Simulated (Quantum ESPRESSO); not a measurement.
## Run report: KRh₅, projected density-of-states run (part 1 of 2)

System: KRh₅ (Cmmm, 6 atoms in the cell).
Method: Kohn-Sham DFT of a periodic cell, PBEsol with D3(BJ), GBRV 1.5 LDA, no spin polarisation (Quantum ESPRESSO 7.5).

The structure was made by swapping elements on the sites of another compound; it need not be a known phase.

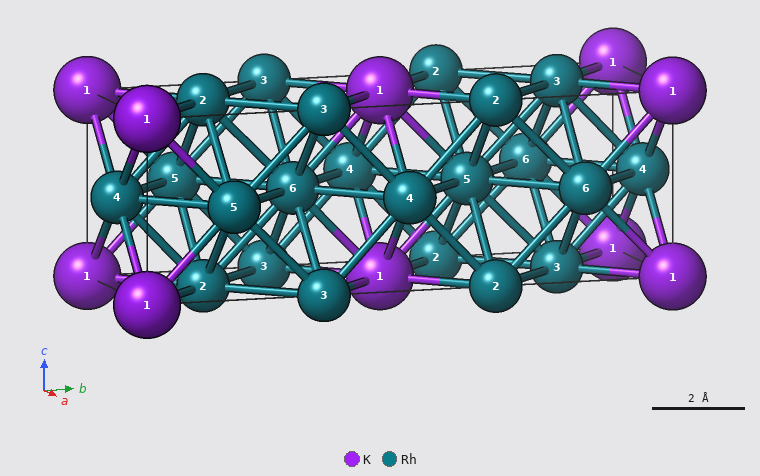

*The input geometry (ball-and-stick view of the cell 2 times as large as that of the calculation, set on its symmetry axes, seen slightly off an axis; atoms are numbered from 1 in the order of the input). An atom can appear more than once, as a periodic image.*

### Input file
```
&CONTROL
  calculation = 'scf'
  prefix = 'pwscf'
  outdir = './tmp'
  pseudo_dir = './pseudo'
  tprnfor = .true.
  tstress = .true.
  disk_io = 'low'
/
&SYSTEM
  ibrav = 0
  nat = 6
  ntyp = 2
  ecutwfc = 45
  ecutrho = 360
  nbnd = 55
  input_dft = 'pbesol'
  occupations = 'smearing'
  smearing = 'fd'
  degauss = 0.00367493
  vdw_corr = 'grimme-d3'
  dftd3_version = 4
/
&ELECTRONS
  conv_thr = 1.2d-09
  electron_maxstep = 120
  mixing_beta = 0.5
/
ATOMIC_SPECIES
K     39.0983 k_lda_v1.4.uspp.F.UPF
Rh   102.9055 rh_lda_v1.4.uspp.F.UPF
CELL_PARAMETERS bohr
   3.9060975556  -11.4653827206    0.0000000000
   3.9060975556   11.4653827206    0.0000000000
   0.0000000000    0.0000000000    7.8010345399
ATOMIC_POSITIONS bohr
K      0.0000000000    0.0000000000    0.0000000000
Rh     3.9060975556    3.7473037251    0.0000000000
Rh     3.9060975556   -3.7473037251    0.0000000000
Rh     3.9060975556    0.0000000000    3.9005172700
Rh     3.9060975556   -7.6626723042    3.9005172700
Rh     3.9060975556    7.6626723042    3.9005172700
K_POINTS automatic
5 5 5 0 0 0
```

### File nscf.in
```
&CONTROL
  calculation = 'nscf'
  prefix = 'pwscf'
  outdir = './tmp'
  pseudo_dir = './pseudo'
  disk_io = 'low'
/
&SYSTEM
  ibrav = 0
  nat = 6
  ntyp = 2
  ecutwfc = 45
  ecutrho = 360
  nbnd = 55
  input_dft = 'pbesol'
  occupations = 'tetrahedra_opt'
  vdw_corr = 'grimme-d3'
  dftd3_version = 4
/
&ELECTRONS
  conv_thr = 1d-08
  electron_maxstep = 120
  mixing_beta = 0.5
/
ATOMIC_SPECIES
K     39.0983 k_lda_v1.4.uspp.F.UPF
Rh   102.9055 rh_lda_v1.4.uspp.F.UPF
CELL_PARAMETERS bohr
   3.9060975556  -11.4653827206    0.0000000000
   3.9060975556   11.4653827206    0.0000000000
   0.0000000000    0.0000000000    7.8010345399
ATOMIC_POSITIONS bohr
K      0.0000000000    0.0000000000    0.0000000000
Rh     3.9060975556    3.7473037251    0.0000000000
Rh     3.9060975556   -3.7473037251    0.0000000000
Rh     3.9060975556    0.0000000000    3.9005172700
Rh     3.9060975556   -7.6626723042    3.9005172700
Rh     3.9060975556    7.6626723042    3.9005172700
K_POINTS automatic
8 8 8 0 0 0
```

### File projwfc.in
```
&PROJWFC
  prefix = 'pwscf'
  outdir = './tmp'
  filpdos = 'p'
  Emin = 0
  Emax = 25
  DeltaE = 0.05
/
```

Run on 1 thread of Intel Xeon (Granite Rapids), 16 GiB of memory available, shared host.

Command:
```bash
OMP_NUM_THREADS=1 pw.x -in pw.in > pw.out
OMP_NUM_THREADS=1 pw.x -in nscf.in > nscf.out
OMP_NUM_THREADS=1 projwfc.x -in projwfc.in > projwfc.out
```

### What the program printed
```
This program is part of the open-source Quantum ESPRESSO suite
     for quantum simulation of materials; please cite
         "P. Giannozzi et al., J. Phys.:Condens. Matter 21 395502 (2009);
         "P. Giannozzi et al., J. Phys.:Condens. Matter 29 465901 (2017);
         "P. Giannozzi et al., J. Chem. Phys. 152 154105 (2020);
          URL
     in publications or presentations arising from this work. More details at

     IMPORTANT: XC functional enforced from input :
     Exchange-correlation= PBESOL
                           (   1   4  10   8   0   0   0)
     Any further DFT definition will be discarded
     Please, verify this is what you really want

     Message from routine setup:
     using ibrav=0 with symmetry is DISCOURAGED, use correct ibrav instead

     G-vector sticks info
     --------------------
     sticks:   dense  smooth     PW     G-vecs:    dense   smooth      PW
     Sum        2575    1277    395                80701    28517    4857

     Using Slab Decomposition

     bravais-lattice index     =            0
     lattice parameter (alat)  =      12.1125  a.u.
     unit-cell volume          =     698.7372 (a.u.)^3
     number of atoms/cell      =            6
     number of atomic types    =            2
     number of electrons       =        84.00
     number of Kohn-Sham states=           55
     kinetic-energy cutoff     =      45.0000  Ry
     charge density cutoff     =     360.0000  Ry
     scf convergence threshold =      1.2E-09
     mixing beta               =       0.5000
     number of iterations used =            8  plain     mixing
     Exchange-correlation= PBESOL
                           (   1   4  10   8   0   0   0)

     celldm(1)=  12.112498  celldm(2)=   0.000000  celldm(3)=   0.000000
     celldm(4)=   0.000000  celldm(5)=   0.000000  celldm(6)=   0.000000

     crystal axes: (cart. coord. in units of alat)
               a(1) = (   0.322485  -0.946575   0.000000 )
               a(2) = (   0.322485   0.946575   0.000000 )
               a(3) = (   0.000000   0.000000   0.644048 )

     reciprocal axes: (cart. coord. in units 2 pi/alat)
               b(1) = (  1.550460 -0.528220  0.000000 )
               b(2) = (  1.550460  0.528220 -0.000000 )
               b(3) = ( -0.000000  0.000000  1.552678 )

     PseudoPot. # 1 for K  read from file:
     k_lda_v1.4.uspp.F.UPF
     Pseudo is Ultrasoft + core correction, Zval =  9.0
     Generated by new atomic code, or converted to UPF format
     Using radial grid of  841 points,  6 beta functions with:
                l(1) =   0
                l(2) =   0
                l(3) =   1
                l(4) =   1
                l(5) =   2
                l(6) =   2
     Q(r) pseudized with  6 coefficients,  rinner =    1.500   1.500   1.500
                                                       1.500   1.500

     PseudoPot. # 2 for Rh read from file:
     rh_lda_v1.4.uspp.F.UPF
     Pseudo is Ultrasoft + core correction, Zval = 15.0
     Generated by new atomic code, or converted to UPF format
     Using radial grid of  969 points,  7 beta functions with:
                l(1) =   0
                l(2) =   0
                l(3) =   1
                l(4) =   1
                l(5) =   2
                l(6) =   2
                l(7) =   2
     Q(r) pseudized with  8 coefficients,  rinner =    1.200   1.200   1.200
                                                       1.200   1.200

     atomic species   valence    mass     pseudopotential
     K                 9.00    39.09830     K ( 1.00)
     Rh               15.00   102.90550     Rh( 1.00)

      8 Sym. Ops., with inversion, found

   Cartesian axes

     site n.     atom                  positions (alat units)
         1        K      tau(   1) = (   0.0000000   0.0000000   0.0000000  )
         2        Rh     tau(   2) = (   0.3224849   0.3093750   0.0000000  )
         3        Rh     tau(   3) = (   0.3224849  -0.3093750   0.0000000  )
         4        Rh     tau(   4) = (   0.3224849   0.0000000   0.3220242  )
         5        Rh     tau(   5) = (   0.3224849  -0.6326253   0.3220242  )
         6        Rh     tau(   6) = (   0.3224849   0.6326253   0.3220242  )

     --------------------------------------------
     DFT-D3 Dispersion Correction (3-body terms):
     --------------------------------------------
       Reference C6 values for interpolation:

         atom   Coordination number   C6
         K          0.000          9967.00
         K          0.977           676.04
         Rh         0.000          1427.89
         Rh         1.900           664.49
         Rh         2.970           489.32

       Values used:

         atom   Coordination number  R0_AB[au]  C6      C8
         K         17.040            4.007    676.04 129074.98
         Rh         8.835            3.210    489.32  46978.60
         Rh         8.835            3.210    489.32  46978.60
         Rh         9.624            3.210    489.32  46978.60
         Rh         8.686            3.210    489.32  46978.60
         Rh         8.686            3.210    489.32  46978.60

         Molecular C6 ( Ry / a.u.^6 ) =     18400.83

     number of k points=    27  Fermi-Dirac smearing, width (Ry)=  0.0037
                       cart. coord. in units 2pi/alat
        k(    1) = (   0.0000000   0.0000000   0.0000000), wk =   0.0160000
        k(    2) = (   0.0000000   0.0000000   0.3105357), wk =   0.0320000
        k(    3) = (   0.0000000   0.0000000   0.6210714), wk =   0.0320000
        k(    4) = (   0.3100920   0.1056441   0.0000000), wk =   0.0640000
        k(    5) = (   0.3100920   0.1056441   0.3105357), wk =   0.1280000
        k(    6) = (   0.3100920   0.1056441   0.6210714), wk =   0.1280000
        k(    7) = (   0.6201841   0.2112882   0.0000000), wk =   0.0640000
        k(    8) = (   0.6201841   0.2112882   0.3105357), wk =   0.1280000
        k(    9) = (   0.6201841   0.2112882   0.6210714), wk =   0.1280000
        k(   10) = (   0.6201841   0.0000000   0.0000000), wk =   0.0320000
        k(   11) = (   0.6201841   0.0000000   0.3105357), wk =   0.0640000
        k(   12) = (   0.6201841   0.0000000   0.6210714), wk =   0.0640000
        k(   13) = (   0.9302761   0.1056441   0.0000000), wk =   0.0640000
        k(   14) = (   0.9302761   0.1056441   0.3105357), wk =   0.1280000
        k(   15) = (   0.9302761   0.1056441   0.6210714), wk =   0.1280000
        k(   16) = (  -0.3100920  -0.3169322   0.0000000), wk =   0.0640000
        k(   17) = (  -0.3100920  -0.3169322   0.3105357), wk =   0.1280000
        k(   18) = (  -0.3100920  -0.3169322   0.6210714), wk =   0.1280000
        k(   19) = (   0.0000000  -0.2112882   0.0000000), wk =   0.0320000
        k(   20) = (   0.0000000  -0.2112882   0.3105357), wk =   0.0640000
        k(   21) = (   0.0000000  -0.2112882   0.6210714), wk =   0.0640000
        k(   22) = (   1.2403682   0.0000000   0.0000000), wk =   0.0320000
        k(   23) = (   1.2403682   0.0000000   0.3105357), wk =   0.0640000
        k(   24) = (   1.2403682   0.0000000   0.6210714), wk =   0.0640000
        k(   25) = (   0.0000000  -0.4225763   0.0000000), wk =   0.0320000
        k(   26) = (   0.0000000  -0.4225763   0.3105357), wk =   0.0640000
        k(   27) = (  -0.0000000  -0.4225763   0.6210714), wk =   0.0640000

     Dense  grid:    80701 G-vectors     FFT dimensions: (  75,  75,  48)

     Smooth grid:    28517 G-vectors     FFT dimensions: (  54,  54,  36)

     Initial potential from superposition of free atoms

     starting charge      80.9969, renormalised to      84.0000

     negative rho (up, down):  2.660E-01 0.000E+00
     Starting wfcs are   68 randomized atomic wfcs

     Self-consistent Calculation

     iteration #  1     ecut=    45.00 Ry     beta= 0.50
     Davidson diagonalization with overlap
     ethr =  1.00E-02,  avg # of iterations =  5.9

     negative rho (up, down):  2.744E-01 0.000E+00

     total energy              =    -912.02668551 Ry
     estimated scf accuracy    <       4.36818562 Ry

     iteration #  2     ecut=    45.00 Ry     beta= 0.50
     Davidson diagonalization with overlap
     ethr =  5.20E-03,  avg # of iterations =  2.2

     negative rho (up, down):  2.728E-01 0.000E+00

     total energy              =    -910.09466197 Ry
     estimated scf accuracy    <      31.57661946 Ry

     iteration #  3     ecut=    45.00 Ry     beta= 0.50
     Davidson diagonalization with overlap
     ethr =  5.20E-03,  avg # of iterations =  2.0

     negative rho (up, down):  2.697E-01 0.000E+00

     total energy              =    -913.53812801 Ry
     estimated scf accuracy    <       4.76458435 Ry

     iteration #  4     ecut=    45.00 Ry     beta= 0.50
     Davidson diagonalization with overlap
     ethr =  5.20E-03,  avg # of iterations =  1.1

     negative rho (up, down):  2.693E-01 0.000E+00

     total energy              =    -913.61513016 Ry
     estimated scf accuracy    <       4.14827985 Ry

     iteration #  5     ecut=    45.00 Ry     beta= 0.50
     Davidson diagonalization with overlap
     ethr =  4.94E-03,  avg # of iterations =  1.0

     negative rho (up, down):  2.674E-01 0.000E+00

     total energy              =    -913.72011771 Ry
     estimated scf accuracy    <       0.77127211 Ry

     iteration #  6     ecut=    45.00 Ry     beta= 0.50
     Davidson diagonalization with overlap
     ethr =  9.18E-04,  avg # of iterations =  1.8

     negative rho (up, down):  2.663E-01 0.000E+00

     total energy              =    -913.76626200 Ry
     estimated scf accuracy    <       0.01170059 Ry

     iteration #  7     ecut=    45.00 Ry     beta= 0.50
     Davidson diagonalization with overlap
     ethr =  1.39E-05,  avg # of iterations =  8.8

     negative rho (up, down):  2.651E-01 0.000E+00

     total energy              =    -913.76462207 Ry
     estimated scf accuracy    <       0.04381897 Ry

     iteration #  8     ecut=    45.00 Ry     beta= 0.50
     Davidson diagonalization with overlap
     ethr =  1.39E-05,  avg # of iterations =  2.0

     negative rho (up, down):  2.646E-01 0.000E+00

     total energy              =    -913.76780661 Ry
     estimated scf accuracy    <       0.00692937 Ry

     iteration #  9     ecut=    45.00 Ry     beta= 0.50
     Davidson diagonalization with overlap
     ethr =  8.25E-06,  avg # of iterations =  1.0

     negative rho (up, down):  2.643E-01 0.000E+00

     total energy              =    -913.76832640 Ry
     estimated scf accuracy    <       0.00095413 Ry

     iteration # 10     ecut=    45.00 Ry     beta= 0.50
     Davidson diagonalization with overlap
     ethr =  1.14E-06,  avg # of iterations =  2.1

     negative rho (up, down):  2.643E-01 0.000E+00

     total energy              =    -913.76841718 Ry
     estimated scf accuracy    <       0.00021226 Ry

     iteration # 11     ecut=    45.00 Ry     beta= 0.50
     Davidson diagonalization with overlap
     ethr =  2.53E-07,  avg # of iterations =  1.1

     negative rho (up, down):  2.643E-01 0.000E+00

     total energy              =    -913.76842510 Ry
     estimated scf accuracy    <       0.00000969 Ry

     iteration # 12     ecut=    45.00 Ry     beta= 0.50
     Davidson diagonalization with overlap
     ethr =  1.15E-08,  avg # of iterations =  2.3

     negative rho (up, down):  2.643E-01 0.000E+00

     total energy              =    -913.76842662 Ry
     estimated scf accuracy    <       0.00000020 Ry

     iteration # 13     ecut=    45.00 Ry     beta= 0.50
     Davidson diagonalization with overlap
     ethr =  2.38E-10,  avg # of iterations =  4.4

     negative rho (up, down):  2.643E-01 0.000E+00

     total energy              =    -913.76842681 Ry
     estimated scf accuracy    <       0.00000006 Ry

     iteration # 14     ecut=    45.00 Ry     beta= 0.50
     Davidson diagonalization with overlap
     ethr =  6.67E-11,  avg # of iterations =  1.0

     negative rho (up, down):  2.643E-01 0.000E+00

     total energy              =    -913.76842681 Ry
     estimated scf accuracy    <          2.9E-09 Ry

     iteration # 15     ecut=    45.00 Ry     beta= 0.50
     Davidson diagonalization with overlap
     ethr =  3.39E-12,  avg # of iterations =  1.7

     negative rho (up, down):  2.643E-01 0.000E+00

     total energy              =    -913.76842681 Ry
     estimated scf accuracy    <          1.5E-09 Ry

     iteration # 16     ecut=    45.00 Ry     beta= 0.50
     Davidson diagonalization with overlap
     ethr =  1.81E-12,  avg # of iterations =  1.1

     negative rho (up, down):  2.643E-01 0.000E+00

     End of self-consistent calculation

          k = 0.0000 0.0000 0.0000 (  3561 PWs)   bands (ev):

   -31.2511 -31.1991 -31.1795 -31.1591 -31.1254 -31.0900 -31.0494 -31.0427
   -31.0386 -31.0072 -30.9915 -30.9790 -30.9046 -30.8570 -30.8445 -13.8546
     2.0633   2.2429   2.2640   9.0280  10.7811  10.9052  11.0491  11.1758
    11.3810  11.6265  11.7762  11.7979  11.8344  11.8447  12.9743  13.3415
    13.6765  13.7214  14.0001  14.3923  14.4430  14.4957  14.6403  14.6881
    14.9415  15.0116  15.3681  15.3881  15.5166  15.5175  15.8949  18.7351
    19.3621  21.0360  22.2066  22.2227  23.1565  23.9456  24.7535

          k = 0.0000 0.0000 0.3105 (  3571 PWs)   bands (ev):

   -31.2361 -31.1948 -31.1839 -31.1584 -31.1127 -31.0857 -31.0600 -31.0541
   -31.0321 -31.0043 -31.0021 -30.9889 -30.9105 -30.8548 -30.8445 -13.8488
     2.0722   2.1573   2.2261   9.4769  10.9775  11.1616  11.1760  11.3992
    11.4747  11.5158  11.9867  12.1109  12.1172  12.2760  12.7726  13.3338
    13.5885  13.5910  13.7781  13.8494  14.1829  14.2658  14.4343  14.5292
    14.6959  14.8874  14.9293  15.1195  15.1418  16.4963  16.4969  16.9488
    20.1627  21.0006  21.0100  21.8483  23.3960  24.0154  24.4332

          k = 0.0000 0.0000 0.6211 (  3552 PWs)   bands (ev):

   -31.2145 -31.2070 -31.1578 -31.1440 -31.0944 -31.0826 -31.0794 -31.0702
   -31.0378 -31.0184 -31.0159 -30.9924 -30.9217 -30.8489 -30.8445 -13.8392
     1.9947   2.0864   2.1994  10.5253  11.2919  11.4891  11.6984  11.7018
    11.9258  11.9441  12.3303  12.5516  12.5687  12.5773  12.6766  12.8806
    13.0657  13.0929  13.2290  13.8064  13.9555  14.0849  14.0947  14.1969
    14.3219  14.5440  14.6277  14.7412  14.7977  14.8270  16.6761  17.8361
    19.7736  19.9770  21.1097  21.4800  23.5694  24.2663  24.4198

          k = 0.3101 0.1056 0.0000 (  3558 PWs)   bands (ev):

   -31.2382 -31.1888 -31.1769 -31.1586 -31.1282 -31.1035 -31.0564 -31.0398
   -31.0145 -31.0138 -30.9991 -30.9881 -30.9137 -30.8570 -30.8461 -13.8487
     2.0691   2.1357   2.2476   9.5192  11.0446  11.1504  11.2761  11.3455
    11.5726  11.5814  12.0074  12.0603  12.1021  12.1442  12.7956  13.1938
    13.2053  13.6331  13.7766  13.7870  14.2321  14.3574  14.4456  14.6047
    14.7537  14.7550  14.9280  15.1318  15.3831  15.5798  16.8220  18.3162
    19.3935  19.6465  22.4631  22.5588  23.3692  23.8064  24.0732

          k = 0.3101 0.1056 0.3105 (  3564 PWs)   bands (ev):
```

The Quantum ESPRESSO run behind this (6 atoms in its input) took 8.6 min on one thread of Intel Xeon 6975P-C (Granite Rapids). The machine was shared with other jobs.
